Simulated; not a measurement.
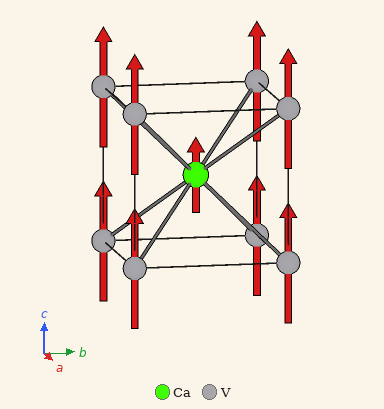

A ball-and-stick picture of a crystal structure, seen slightly off an axis. One simulation cell is outlined, and atoms on its boundary appear in each equivalent place. Arrows are the site magnetic moments above 0.25 μB; longer means larger, and red and blue are up and down (without spin-orbit coupling the axis itself is arbitrary).

This is the state reached for CaV. Computational set-up: DFT PBE, scalar-relativistic, plane waves, PAW, a basis cut at 420 eV, a 12×12×12 grid in reciprocal space, Gaussian smearing of 0.1 eV, collinear spins.

**Name the magnetic order and give the moments.**

Ferromagnetic (within this cell). Site moments: 1 Ca +0.3 μB and 1 V +3.3 μB. The net spin moment of the whole cell is 4.4 μB, including what lies between the atoms and on sites without an arrow.

The model was built from a structure listed in the Materials Project, with elements exchanged, so it need not be a known form of the compound. The geometry is the end of a relaxation with DFT PBE, scalar-relativistic, plane waves, PAW.

The PBE cell relaxation behind this (2 atoms in its input) took 28 s of wall time on one thread (processor not recorded). The program was a development build.
